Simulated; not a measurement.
# WO+ (doublet): PBE, r2SCAN, PBE0, B3LYP, wB97M-V, B2PLYP, RPA-PBE over vertical gaps between states, def2-TZVPP

How well do these functionals follow the top wave-function level for WO+ (doublet) over vertical gaps between states?

The runs use an electronic-structure code, Gaussian basis; def2-TZVPP, all electrons in the functionals, frozen cores in the correlation of double hybrids and RPA.

To be run: PBE, r2SCAN, PBE0, B3LYP, wB97M-V, B2PLYP, RPA-PBE, at charge 1, doublet; charge 1, quartet.

2 further runs of the same task are left out: 2 set aside as unsound or not needed.

**1. The system**

The geometry is a PBE0/def2-TZVP stationary point (not a proven minimum). No spin-orbit coupling is included. Elements past krypton take def2 core potentials.

2 atoms, charge 1, spin multiplicity 2.

Atoms are counted from 1 here; the program's logs count them from 0.

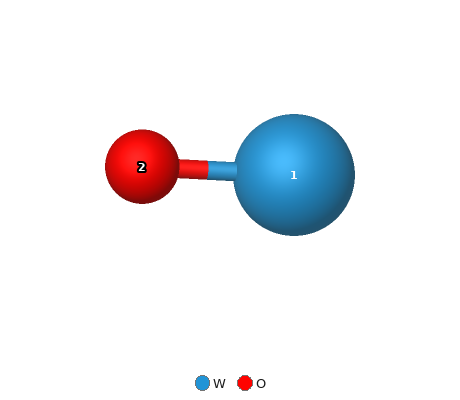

The geometry (tungsten blue, oxygen red); atoms are numbered from 1 in the order of the file.

No dispersion term is added; wB97M-V holds VV10 nonlocal correlation. B3LYP takes the VWN-RPA correlation.

The geometry shown and the zero of energy belong to the point charge 1, doublet. The yardstick, UCCSD(T), and other wave-function levels (R restricted, U unrestricted, valence and pair active spaces) come from earlier runs.

**2. PBE, charge 1, doublet**

Input file in.yaml:

```yaml
crystal:
  periodic: [false, false, false]
  atoms:
    - {symbol: W, position_ang: [0.000000, 0.000000, 0.000000]}
    - {symbol: O, position_ang: [0.000000, 0.000000, 1.631200]}
basis:
  gaussian: {orbitals: def2-TZVPP}
total_charge: 1
magnetization: {spin_polarized: true, initial_magnetization: 1}
hamiltonian: {xc: {name: PBE}}
output: {orbitals: {seedname: orbitals}}
```

The run is started by

```bash
> dft run in.yaml --threads 1 --pin off --events-out ev --progress --plain --max-ram 4096MiB --backend cpu
```

Standard output:

```text
Functional definition: PBE
  name "PBE"
  cite "Perdew, Burke & Ernzerhof, Phys. Rev. Lett. 77, 3865 (1996) doi:10.1103/PhysRevLett.77.3865"
  parent pbe
  parameter kappa = 0.804
  parameter beta = 0.06672455060314922
  exchange = pbe_x(kappa = kappa, mu = beta*pi^2/3)
  correlation = pbe_c(beta = beta)
486 factors; their error is unknown
mean field evaluation 1: about -3832.2601 eV, gradient 9.2e1 eV
mean field evaluation 2: about -3499.8253 eV, gradient 2.2e2 eV
mean field evaluation 4: about -3853.5679 eV, gradient 4.6e1 eV
mean field evaluation 8: about -3862.5043 eV, gradient 2.8e0 eV
mean field evaluation 16: about -3862.6037 eV, gradient 3.0e-2 eV
mean field evaluation 32: about -3861.6477 eV, gradient 6.9e-4 eV
mean field evaluation 64: about -3862.5303 eV, gradient 1.1e0 eV
mean field -3862.60370039 eV, -141.9480678224 hartree, gradient 1.9e-5 eV, S^2 1.747606; 9 other end points of the search recorded, 0 dependent functions left out
reference -3862.60373410 eV, -141.9480690614 hartree; 11, 10 occupied and 76, 77 virtual orbitals, 486 factors
Total energy: -3862.60373410 eV, -141.9480690614 hartree
```

Wall time 8.5 s (1 thread of AMD EPYC 7R13, shared host).

From the report: ⟨S²⟩ of the determinant 1.748 (pure doublet: 0.75). The determinant is far from a pure spin state, so its energy mixes those of several spin states (harmless only where they are near-degenerate, as at dissociation).

**3. PBE, charge 1, quartet**

in.yaml, as its differences from that of step 2:

```diff
@@ -8,3 +8,3 @@
 total_charge: 1
-magnetization: {spin_polarized: true, initial_magnetization: 1}
+magnetization: {spin_polarized: true, initial_magnetization: 3}
 hamiltonian: {xc: {name: PBE}}
```

Launched as before.

Standard output:

```text
Functional definition: PBE
  name "PBE"
  cite "Perdew, Burke & Ernzerhof, Phys. Rev. Lett. 77, 3865 (1996) doi:10.1103/PhysRevLett.77.3865"
  parent pbe
  parameter kappa = 0.804
  parameter beta = 0.06672455060314922
  exchange = pbe_x(kappa = kappa, mu = beta*pi^2/3)
  correlation = pbe_c(beta = beta)
486 factors; their error is unknown
mean field evaluation 1: about -3829.7531 eV, gradient 9.5e1 eV
mean field evaluation 2: about -3531.1513 eV, gradient 2.0e2 eV
mean field evaluation 4: about -3860.3686 eV, gradient 2.7e1 eV
mean field evaluation 8: about -3863.2745 eV, gradient 2.7e-1 eV
mean field evaluation 16: about -3863.2720 eV, gradient 1.2e-5 eV
mean field evaluation 32: about -3862.9506 eV, gradient 7.3e0 eV
mean field -3863.27195441 eV, -141.9726257048 hartree, gradient 7.8e-6 eV, S^2 3.776887; 2 other end points of the search recorded, 0 dependent functions left out
reference -3863.27199233 eV, -141.9726270985 hartree; 12, 9 occupied and 75, 78 virtual orbitals, 486 factors
Total energy: -3863.27199233 eV, -141.9726270985 hartree
```

Run time: 3.4 s. Hardware: 1 thread of AMD EPYC 7R13, shared host.

From the report: ⟨S²⟩ of the determinant 3.777 (pure quartet: 3.75).

From charge 1, doublet: -0.668 eV.

**4. r2SCAN, charge 1, doublet**

Input file in.yaml:

```yaml
crystal:
  periodic: [false, false, false]
  atoms:
    - {symbol: W, position_ang: [0.000000, 0.000000, 0.000000]}
    - {symbol: O, position_ang: [0.000000, 0.000000, 1.631200]}
basis:
  gaussian: {orbitals: def2-TZVPP}
total_charge: 1
magnetization: {spin_polarized: true, initial_magnetization: 1}
hamiltonian: {xc: {name: r2SCAN}}
```

Launched as before.

Standard output:

```text
Functional definition: r2SCAN
  name "r2SCAN"
  cite "Furness, Kaplan, Ning, Perdew & Sun, J. Phys. Chem. Lett. 11, 8208 (2020) doi:10.1021/acs.jpclett.0c02405"
  cite "Furness, Kaplan, Ning, Perdew & Sun, J. Phys. Chem. Lett. 11, 9248 (2020) doi:10.1021/acs.jpclett.0c03077"
  parent r2scan
  parameter k0 = 0.174
  parameter k1 = 0.065
  parameter a1 = 4.9479
  exchange = r2scan_x(k0 = k0, k1 = k1, a1 = a1)
  correlation = r2scan_c
486 factors; their error is unknown
mean field evaluation 1: about -3836.1861 eV, gradient 8.6e1 eV
mean field evaluation 2: about -3546.5639 eV, gradient 2.1e2 eV
mean field evaluation 4: about -3854.6067 eV, gradient 4.5e1 eV
mean field evaluation 8: about -3863.2876 eV, gradient 6.4e-1 eV
mean field evaluation 16: about -3863.6174 eV, gradient 1.1e-1 eV
mean field -3863.61581268 eV, -141.9852622630 hartree, gradient 5.0e-5 eV, S^2 1.755749; 3 other end points of the search recorded, 0 dependent functions left out
reference -3863.61582544 eV, -141.9852627320 hartree; 11, 10 occupied and 76, 77 virtual orbitals, 486 factors
Total energy: -3863.61582544 eV, -141.9852627320 hartree
```

Wall time 6 s (1 thread of AMD EPYC 7R13, shared host).

From the report: ⟨S²⟩ of the determinant 1.756 (pure doublet: 0.75). The determinant is far from a pure spin state, so its energy mixes those of several spin states (harmless only where they are near-degenerate, as at dissociation).

**5. r2SCAN, charge 1, quartet**

in.yaml, as its differences from that of step 4:

```diff
@@ -8,3 +8,3 @@
 total_charge: 1
-magnetization: {spin_polarized: true, initial_magnetization: 1}
+magnetization: {spin_polarized: true, initial_magnetization: 3}
 hamiltonian: {xc: {name: r2SCAN}}
```

Same command.

Standard output:

```text
Functional definition: r2SCAN
  name "r2SCAN"
  cite "Furness, Kaplan, Ning, Perdew & Sun, J. Phys. Chem. Lett. 11, 8208 (2020) doi:10.1021/acs.jpclett.0c02405"
  cite "Furness, Kaplan, Ning, Perdew & Sun, J. Phys. Chem. Lett. 11, 9248 (2020) doi:10.1021/acs.jpclett.0c03077"
  parent r2scan
  parameter k0 = 0.174
  parameter k1 = 0.065
  parameter a1 = 4.9479
  exchange = r2scan_x(k0 = k0, k1 = k1, a1 = a1)
  correlation = r2scan_c
486 factors; their error is unknown
mean field evaluation 1: about -3834.2651 eV, gradient 8.9e1 eV
mean field evaluation 2: about -3571.7011 eV, gradient 2.0e2 eV
mean field evaluation 4: about -3862.1388 eV, gradient 2.4e1 eV
mean field evaluation 8: about -3864.2845 eV, gradient 9.0e-2 eV
mean field evaluation 16: about -3864.2828 eV, gradient 3.2e-4 eV
mean field evaluation 32: about -3863.9373 eV, gradient 7.7e0 eV
mean field -3864.28283539 eV, -142.0097748957 hartree, gradient 7.8e-5 eV, S^2 3.795621; 2 other end points of the search recorded, 0 dependent functions left out
reference -3864.28284857 eV, -142.0097753799 hartree; 12, 9 occupied and 75, 78 virtual orbitals, 486 factors
Total energy: -3864.28284857 eV, -142.0097753799 hartree
```

Run time: 7.5 s. Hardware: 1 thread of AMD EPYC 7R13, shared host.

From the report: ⟨S²⟩ of the determinant 3.796 (pure quartet: 3.75).

From charge 1, doublet: -0.667 eV.

**6. PBE0, charge 1, doublet**

in.yaml, as its differences from that of step 5:

```diff
@@ -8,3 +8,4 @@
 total_charge: 1
-magnetization: {spin_polarized: true, initial_magnetization: 3}
-hamiltonian: {xc: {name: r2SCAN}}
+magnetization: {spin_polarized: true, initial_magnetization: 1}
+hamiltonian: {xc: {name: PBE0}}
+output: {orbitals: {seedname: orbitals}}
```

Launched as before.

Standard output:

```text
Functional definition: PBE0
  name "PBE0"
  cite "Adamo & Barone, J. Chem. Phys. 110, 6158 (1999) doi:10.1063/1.478522"
  cite "Perdew, Burke & Ernzerhof, Phys. Rev. Lett. 77, 3865 (1996) doi:10.1103/PhysRevLett.77.3865"
  parent pbe
  parameter a = 0.25
  parameter kappa = 0.804
  parameter beta = 0.06672455060314922
  exchange = (1 - a)*pbe_x(kappa = kappa, mu = beta*pi^2/3) + a*exact_x
  correlation = pbe_c(beta = beta)
551 factors; their error is unknown
mean field evaluation 1: about -3835.2023 eV, gradient 8.4e1 eV
mean field evaluation 2: about -3563.7822 eV, gradient 2.1e2 eV
mean field evaluation 4: about -3859.3900 eV, gradient 1.1e1 eV
mean field evaluation 8: about -3859.9037 eV, gradient 6.3e-2 eV
mean field evaluation 16: about -3859.9170 eV, gradient 4.5e-3 eV
mean field evaluation 32: about -3860.9017 eV, gradient 1.1e-5 eV
mean field -3860.90172680 eV, -141.8855214469 hartree, gradient 1.1e-5 eV, S^2 1.758152; 7 other end points of the search recorded, 0 dependent functions left out
reference -3860.90175185 eV, -141.8855223673 hartree; 11, 10 occupied and 76, 77 virtual orbitals, 551 factors
Total energy: -3860.90175185 eV, -141.8855223673 hartree
```

Wall time 10 s (1 thread of AMD EPYC 7R13, shared host).

From the report: ⟨S²⟩ of the determinant 1.758 (pure doublet: 0.75). The determinant is far from a pure spin state, so its energy mixes those of several spin states (harmless only where they are near-degenerate, as at dissociation).

**7. PBE0, charge 1, quartet**

in.yaml, as its differences from that of step 6:

```diff
@@ -8,3 +8,3 @@
 total_charge: 1
-magnetization: {spin_polarized: true, initial_magnetization: 1}
+magnetization: {spin_polarized: true, initial_magnetization: 3}
 hamiltonian: {xc: {name: PBE0}}
```

Launched as before.

Standard output:

```text
Functional definition: PBE0
  name "PBE0"
  cite "Adamo & Barone, J. Chem. Phys. 110, 6158 (1999) doi:10.1063/1.478522"
  cite "Perdew, Burke & Ernzerhof, Phys. Rev. Lett. 77, 3865 (1996) doi:10.1103/PhysRevLett.77.3865"
  parent pbe
  parameter a = 0.25
  parameter kappa = 0.804
  parameter beta = 0.06672455060314922
  exchange = (1 - a)*pbe_x(kappa = kappa, mu = beta*pi^2/3) + a*exact_x
  correlation = pbe_c(beta = beta)
551 factors; their error is unknown
mean field evaluation 1: about -3837.2315 eV, gradient 8.3e1 eV
mean field evaluation 2: about -3601.4222 eV, gradient 2.0e2 eV
mean field evaluation 4: about -3861.3121 eV, gradient 8.5e0 eV
mean field evaluation 8: about -3861.6317 eV, gradient 1.4e-1 eV
mean field evaluation 16: about -3861.6478 eV, gradient 5.2e-5 eV
mean field -3861.64781457 eV, -141.9129396664 hartree, gradient 1.2e-5 eV, S^2 3.790736; 0 other end points of the search recorded, 0 dependent functions left out
reference -3861.64784279 eV, -141.9129407038 hartree; 12, 9 occupied and 75, 78 virtual orbitals, 551 factors
Total energy: -3861.64784279 eV, -141.9129407038 hartree
```

It took 1.9 s on 1 thread of AMD EPYC 7R13, shared host.

From the report: ⟨S²⟩ of the determinant 3.791 (pure quartet: 3.75).

From charge 1, doublet: -0.746 eV.

**8. B3LYP, charge 1, doublet**

Input file in.yaml:

```yaml
crystal:
  periodic: [false, false, false]
  atoms:
    - {symbol: W, position_ang: [0.000000, 0.000000, 0.000000]}
    - {symbol: O, position_ang: [0.000000, 0.000000, 1.631200]}
basis:
  gaussian: {orbitals: def2-TZVPP}
total_charge: 1
magnetization: {spin_polarized: true, initial_magnetization: 1}
hamiltonian: {xc: {name: B3LYP}}
```

The command is unchanged.

Standard output, cut to the lines that bear on the results:

```text
Functional definition: B3LYP
  name "B3LYP"
  cite "Stephens, Devlin, Chabalowski & Frisch, J. Phys. Chem. 98, 11623 (1994) doi:10.1021/j100096a001"
  cite "Becke, Phys. Rev. A 38, 3098 (1988) doi:10.1103/PhysRevA.38.3098"
  cite "Lee, Yang & Parr, Phys. Rev. B 37, 785 (1988) doi:10.1103/PhysRevB.37.785"
  cite "Vosko, Wilk & Nusair, Can. J. Phys. 58, 1200 (1980) doi:10.1139/p80-159"
[...]
531 factors; their error is unknown
[...]
mean field -3863.98605598 eV, -141.9988684536 hartree, gradient 1.7e-5 eV, S^2 1.749604; 4 other end points of the search recorded, 0 dependent functions left out
reference -3863.98623434 eV, -141.9988750081 hartree; 11, 10 occupied and 76, 77 virtual orbitals, 531 factors
Total energy: -3863.98623434 eV, -141.9988750081 hartree
```

It took 3 s on 1 thread of AMD EPYC 7R13, shared host.

From the report: ⟨S²⟩ of the determinant 1.750 (pure doublet: 0.75). The determinant is far from a pure spin state, so its energy mixes those of several spin states (harmless only where they are near-degenerate, as at dissociation).

(Continued in part 2 of 2.)
